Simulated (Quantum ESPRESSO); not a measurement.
## Magnetic state of K2MnS2 from several starts

Does K2MnS2 prefer parallel or opposed moments?

Program: Quantum ESPRESSO 7.5. Level of theory: LDA with U = 4 eV on Mn d (ortho-atomic projectors); plane waves with GBRV 1.5 LDA potentials, no spin-orbit coupling. Results are calculated unless marked as measured.

Experimental background.

“Incommensurate magnetism in K2MnS2-xSex and prospects for tunable frustration in a triangular lattice of pseudo-1D spin chains” (2019, arxiv:1905.03318) reports for K2MnS2, orthorhombic K2MnS2 type, by single-crystal neutron diffraction (needle-shaped crystal grown in sulfur-charged H2/Ar flow, 4 K): moment (total refined ordered moment per Mn, cycloid in ab plane) 2.279 μB [ordered moment of an incommensurate cycloid, strongly reduced from the 5.92 muB expected …].

### Step 1. The structure

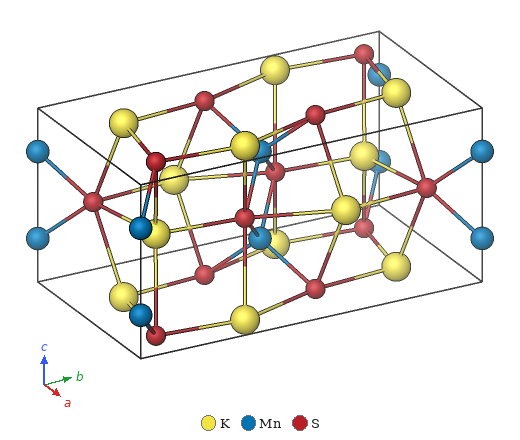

The cell as given, from a free direction (potassium yellow, manganese blue, sulfur red). This picture shows the conventional cell, with its axes. Some periodic images of atoms are drawn too.

The cell comes from the Crystallography Open Database.

### Step 2. Start 1: ferro ++

The signs are those of the starting moments on the seeded atoms, the atoms that are given a moment.

pw.in reads:

```
&CONTROL
  calculation = 'scf'
  prefix = 'pwscf'
  outdir = './tmp'
  pseudo_dir = './pseudo'
  disk_io = 'nowf'
/
&SYSTEM
  ibrav = 0
  celldm(1) = 8
  nat = 10
  ntyp = 3
  ecutwfc = 40
  ecutrho = 280
  nbnd = 64
  occupations = 'smearing'
  smearing = 'fd'
  degauss = 0.00367493
  nspin = 2
  starting_magnetization(1) = 0
  starting_magnetization(2) = 0.3
  starting_magnetization(3) = 0
/
&ELECTRONS
  conv_thr = 2d-08
  electron_maxstep = 150
  mixing_beta = 0.3
/
ATOMIC_SPECIES
K      39.0983 k_lda_v1.4.uspp.F.UPF
Mn     54.9380 mn_lda_v1.5.uspp.F.UPF
S      32.0600 s_lda_v1.4.uspp.F.UPF
CELL_PARAMETERS alat
  -0.8187238434941    1.4924112069232    0.7297886077539
   0.8187238434941   -1.4924112069232    0.7297886077539
   0.8187238434941    1.4924112069232   -0.7297886077539
ATOMIC_POSITIONS crystal
K       0.1478000000    0.3450000000    0.4928000000
K       0.8522000000    0.6550000000    0.5072000000
K       0.3522000000    0.8450000000    0.1972000000
K       0.6478000000    0.1550000000    0.8028000000
Mn      0.2500000000    0.2500000000    0.0000000000
Mn      0.7500000000    0.7500000000    0.0000000000
S       0.8965000000    0.1953000000    0.0918000000
S       0.1035000000    0.8047000000    0.9082000000
S       0.6035000000    0.6953000000    0.2988000000
S       0.3965000000    0.3047000000    0.7012000000
K_POINTS automatic
4 4 4 0 0 0
HUBBARD {ortho-atomic}
U Mn-3d 4.0000
```

Launch:

```bash
$ OMP_NUM_THREADS=1 mpirun -n 4 pw.x -nk 4 -in pw.in > pw.out
```

The log of the run:

```text
Program PWSCF v.7.5 starts

     Message from routine setup:
     using ibrav=0 with symmetry is DISCOURAGED, use correct ibrav instead

     K-points division:     npool     =       4
     Subspace diagonalization in iterative solution of the eigenvalue problem:

     G-vector sticks info
     --------------------
     sticks:   dense  smooth     PW     G-vecs:    dense   smooth      PW
     Sum        3547    2025    639               144487    62453   10977

     Using Slab Decomposition

     bravais-lattice index     =            0
     lattice parameter (alat)  =       8.0000  a.u.
     unit-cell volume          =    1826.2195 (a.u.)^3
     number of atoms/cell      =           10
     number of atomic types    =            3
     number of electrons       =        90.00
     number of Kohn-Sham states=           64
     kinetic-energy cutoff     =      40.0000  Ry
     charge density cutoff     =     280.0000  Ry
     scf convergence threshold =      2.0E-08
     mixing beta               =       0.3000
     number of iterations used =            8  plain     mixing
     Exchange-correlation=  SLA  PZ   NOGX NOGC
                           (   1   1   0   0   0   0   0)
     Hubbard projectors: ortho-atomic
     Hubbard parameters of DFT+U (Dudarev formulation) in eV:
     U(Mn-3d) =  4.0000

     Internal variables: lda_plus_u =T, lda_plus_u_kind = 0

     Internal variables: orbital_resolved =F, hub_pot_fix =F, apply_U = F

     celldm(1)=   8.000000  celldm(2)=   0.000000  celldm(3)=   0.000000
     celldm(4)=   0.000000  celldm(5)=   0.000000  celldm(6)=   0.000000

     crystal axes: (cart. coord. in units of alat)
               a(1) = (  -0.818724   1.492411   0.729789 )
               a(2) = (   0.818724  -1.492411   0.729789 )
               a(3) = (   0.818724   1.492411  -0.729789 )

     reciprocal axes: (cart. coord. in units 2 pi/alat)
               b(1) = ( -0.000000  0.335028  0.685130 )
               b(2) = (  0.610707  0.000000  0.685130 )
               b(3) = (  0.610707  0.335028  0.000000 )

     PseudoPot. # 1 for K  read from file:
     k_lda_v1.4.uspp.F.UPF
     Pseudo is Ultrasoft + core correction, Zval =  9.0
     Generated by new atomic code, or converted to UPF format
     Using radial grid of  841 points,  6 beta functions with:
                l(1) =   0
                l(2) =   0
                l(3) =   1
                l(4) =   1
                l(5) =   2
                l(6) =   2
     Q(r) pseudized with  6 coefficients,  rinner =    1.500   1.500   1.500
                                                       1.500   1.500

     PseudoPot. # 2 for Mn read from file:
     mn_lda_v1.5.uspp.F.UPF
     Pseudo is Ultrasoft + core correction, Zval = 15.0
     Generated by new atomic code, or converted to UPF format
     Using radial grid of  859 points,  6 beta functions with:
                l(1) =   0
                l(2) =   0
                l(3) =   1
                l(4) =   1
                l(5) =   2
                l(6) =   2
     Q(r) pseudized with  8 coefficients,  rinner =    0.950   0.950   0.950
                                                       0.950   0.950

     PseudoPot. # 3 for S  read from file:
     s_lda_v1.4.uspp.F.UPF
     Pseudo is Ultrasoft + core correction, Zval =  6.0
     Generated by new atomic code, or converted to UPF format
     Using radial grid of  907 points,  6 beta functions with:
                l(1) =   0
                l(2) =   0
                l(3) =   1
                l(4) =   1
                l(5) =   2
                l(6) =   2
     Q(r) pseudized with  8 coefficients,  rinner =    1.300   1.300   1.300
                                                       1.300   1.300

     atomic species   valence    mass     pseudopotential
     K                 9.00    39.09830     K ( 1.00)
     Mn               15.00    54.93800     Mn( 1.00)
     S                 6.00    32.06000     S ( 1.00)

     Starting magnetic structure
     atomic species   magnetization
     K               0.000
     Mn              0.300
     S               0.000

      8 Sym. Ops., with inversion, found ( 4 have fractional translation)

   Cartesian axes

     site n.     atom                  positions (alat units)
         1        K      tau(   1) = (   0.5649195   0.4411568   0.0000000  )
         2        K      tau(   2) = (   0.2538044   1.0512545   0.7297886  )
         3        K      tau(   3) = (   0.5649195  -0.4411568   0.7297886  )
         4        K      tau(   4) = (   0.2538044   1.9335680   0.0000000  )
         5        Mn     tau(   5) = (   0.0000000   0.0000000   0.3648943  )
         6        Mn     tau(   6) = (  -0.0000000   0.0000000   1.0946829  )
         7        S      tau(   7) = (  -0.4989303   1.1834821   0.7297886  )
         8        S      tau(   8) = (   1.3176542   0.3089291  -0.0000000  )
         9        S      tau(   9) = (   0.3197935   0.3089291   0.7297886  )
        10        S      tau(  10) = (   0.4989303   1.1834821  -0.0000000  )

     number of k points=    18  Fermi-Dirac smearing, width (Ry)=  0.0037
                       cart. coord. in units 2pi/alat
        k(    1) = (   0.0000000   0.0000000   0.0000000), wk =   0.0156250
        k(    2) = (   0.1526766   0.0837571   0.0000000), wk =   0.0625000
        k(    3) = (  -0.3053533  -0.1675142   0.0000000), wk =   0.0312500
        k(    4) = (   0.1526766   0.0000000   0.1712825), wk =   0.0625000
        k(    5) = (   0.3053533   0.0837571   0.1712825), wk =   0.1250000
        [... 13 further k-points ...]

     Dense  grid:   144487 G-vectors     FFT dimensions: (  80,  80,  80)

     Smooth grid:    62453 G-vectors     FFT dimensions: (  60,  60,  60)

     Check: negative core charge=   -0.000015
     Generating pointlists ...
     new r_m :   0.3074 (alat units)  2.4593 (a.u.) for type    1
     new r_m :   0.2373 (alat units)  1.8982 (a.u.) for type    2
     new r_m :   0.2373 (alat units)  1.8982 (a.u.) for type    3

     Initial potential from superposition of free atoms

     starting charge      86.9886, renormalised to      90.0000

     STARTING HUBBARD OCCUPATIONS:

     =================== HUBBARD OCCUPATIONS ===================
     ------------------------ ATOM    5 ------------------------
     Tr[ns(  5)] (up, down, total) =   5.00000  0.00000  5.00000
     Atomic magnetic moment for atom   5 =   5.00000
     [... lines left out ...]
     ------------------------ ATOM    6 ------------------------
     Tr[ns(  6)] (up, down, total) =   5.00000  0.00000  5.00000
     Atomic magnetic moment for atom   6 =   5.00000
     [... lines left out ...]
     Number of occupied Hubbard levels =   10.0000

     Atomic wfc used for Hubbard projectors are orthogonalized

     Starting wfcs are   74 randomized atomic wfcs

     Self-consistent Calculation

     iteration #  1     ecut=    40.00 Ry     beta= 0.30
     Davidson diagonalization with overlap
     ethr =  1.00E-02,  avg # of iterations =  7.4

     =================== HUBBARD OCCUPATIONS ===================
     ------------------------ ATOM    5 ------------------------
     Tr[ns(  5)] (up, down, total) =   4.64247  0.13561  4.77808
     Atomic magnetic moment for atom   5 =   4.50686
     [... lines left out ...]
     ------------------------ ATOM    6 ------------------------
     Tr[ns(  6)] (up, down, total) =   4.64247  0.13561  4.77808
     Atomic magnetic moment for atom   6 =   4.50686
     [... lines left out ...]
     Number of occupied Hubbard levels =    9.5562

     total energy              =    -746.50306250 Ry
     estimated scf accuracy    <       2.98866260 Ry

     total magnetization       =     9.98 Bohr mag/cell
     absolute magnetization    =    10.05 Bohr mag/cell

     iteration #  2     ecut=    40.00 Ry     beta= 0.30
     Davidson diagonalization with overlap
     ethr =  3.32E-03,  avg # of iterations =  2.1

     total energy              =    -747.03512845 Ry
     estimated scf accuracy    <       0.22655869 Ry

     total magnetization       =    10.00 Bohr mag/cell
     absolute magnetization    =    10.05 Bohr mag/cell

     iteration #  3     ecut=    40.00 Ry     beta= 0.30
     Davidson diagonalization with overlap
     ethr =  2.52E-04,  avg # of iterations =  8.8

     total energy              =    -747.07991808 Ry
     estimated scf accuracy    <       0.05770871 Ry

     total magnetization       =    10.00 Bohr mag/cell
     absolute magnetization    =    10.03 Bohr mag/cell

     [... further iterations left out ...]

     iteration #  9     ecut=    40.00 Ry     beta= 0.30
     Davidson diagonalization with overlap
     ethr =  1.66E-08,  avg # of iterations =  5.8

     negative rho (up, down):  0.000E+00 6.541E-04

     total energy              =    -747.09133588 Ry
     estimated scf accuracy    <       0.00001359 Ry

     total magnetization       =    10.00 Bohr mag/cell
     absolute magnetization    =    10.05 Bohr mag/cell

     iteration # 10     ecut=    40.00 Ry     beta= 0.30
     Davidson diagonalization with overlap
     ethr =  1.51E-08,  avg # of iterations =  1.9

     negative rho (up, down):  0.000E+00 6.546E-04

     total energy              =    -747.09133705 Ry
     estimated scf accuracy    <       0.00000130 Ry

     total magnetization       =    10.00 Bohr mag/cell
     absolute magnetization    =    10.05 Bohr mag/cell

     iteration # 11     ecut=    40.00 Ry     beta= 0.30
     Davidson diagonalization with overlap
     ethr =  1.44E-09,  avg # of iterations =  7.1

     negative rho (up, down):  0.000E+00 6.547E-04

     total energy              =    -747.09133793 Ry
     estimated scf accuracy    <       0.00000005 Ry

     total magnetization       =    10.00 Bohr mag/cell
     absolute magnetization    =    10.05 Bohr mag/cell

     iteration # 12     ecut=    40.00 Ry     beta= 0.30
     Davidson diagonalization with overlap
     ethr =  5.15E-11,  avg # of iterations = 10.2

     negative rho (up, down):  0.000E+00 6.544E-04

     Magnetic moment per site  (integrated on atomic sphere of radius R)
     atom   1 (R=0.307)  charge=  7.8792  magn=  0.0131
     atom   2 (R=0.307)  charge=  7.8792  magn=  0.0131
     atom   3 (R=0.307)  charge=  7.8792  magn=  0.0131
     atom   4 (R=0.307)  charge=  7.8792  magn=  0.0131
     atom   5 (R=0.237)  charge= 12.9724  magn=  4.2498
     atom   6 (R=0.237)  charge= 12.9724  magn=  4.2498
     atom   7 (R=0.237)  charge=  4.1781  magn=  0.0582
     atom   8 (R=0.237)  charge=  4.1781  magn=  0.0582
     atom   9 (R=0.237)  charge=  4.1781  magn=  0.0582
     atom  10 (R=0.237)  charge=  4.1781  magn=  0.0582

     End of self-consistent calculation

     =================== HUBBARD OCCUPATIONS ===================
     ------------------------ ATOM    5 ------------------------
     Tr[ns(  5)] (up, down, total) =   4.94131  0.36073  5.30203
     Atomic magnetic moment for atom   5 =   4.58058
     [... lines left out ...]
     ------------------------ ATOM    6 ------------------------
     Tr[ns(  6)] (up, down, total) =   4.94131  0.36073  5.30203
     Atomic magnetic moment for atom   6 =   4.58058
     [... lines left out ...]
     Number of occupied Hubbard levels =   10.6041

     [... lines left out ...]
     the Fermi energy is     5.5612 ev

!    total energy              =    -747.09133802 Ry
     estimated scf accuracy    <       0.00000001 Ry
     smearing contrib. (-TS)   =      -0.00000000 Ry
     internal energy E=F+TS    =    -747.09133802 Ry

     The total energy is F=E-TS. E is the sum of the following terms:
     one-electron contribution =    -514.81990347 Ry
     hartree contribution      =     279.90967180 Ry
     xc contribution           =    -122.10063419 Ry
     ewald contribution        =    -390.19478083 Ry
     Hubbard energy            =       0.11430867 Ry

     total magnetization       =    10.00 Bohr mag/cell
     absolute magnetization    =    10.05 Bohr mag/cell

     convergence has been achieved in  12 iterations

=------------------------------------------------------------------------------=
   JOB DONE.
=------------------------------------------------------------------------------=
```

Run time: 1.9 min. Hardware: 4 MPI ranks of AMD EPYC 9R14 (Zen 4), shared host; peak memory 1.5 GiB; 7.5 min of CPU time.

Spin moment in the atom's sphere by atom:

| atom | spin moment in the atom's sphere (μB) |
| --- | --- |
| K1 | 0.01 |
| K2 | 0.01 |
| K3 | 0.01 |
| K4 | 0.01 |
| Mn5 | 4.25 |
| Mn6 | 4.25 |
| S7 | 0.06 |
| S8 | 0.06 |
| S9 | 0.06 |
| S10 | 0.06 |

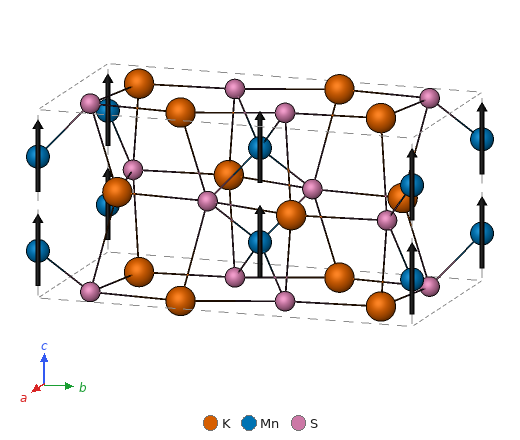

Spin moment in the atom's sphere as arrows, the longest 4.25 μB. Up and down stand for the sign. Arrows give size and sign along the axis of quantisation, drawn up and down the page. Some periodic images of atoms are drawn too.

Read from the output:

| Quantity | Value |
| --- | --- |
| smearing term TS | 7.02e-10 eV |
| magnetization | 10 μB |
| absolute magnetization | 10.05 μB |
| final state | ferromagnetic |

[end of part 1 of 2]

[Logs and program files are shortened in this print: banners, set-up blocks, solver, clock and traceback lines can be left out without a mark of their own.]

[Logs are printed without paths, hosts, clocks, repeated set-up lines and the standing remarks that a program may print on its own settings, such as how far it seeks lower states.]

[Hosts, paths, dates, database ids (printed as entryN), source tags and the programs' standing remarks are cut or masked in the printed files.]

[Where a cell is said to come from a database of computed structures, the database is the Materials Project.]
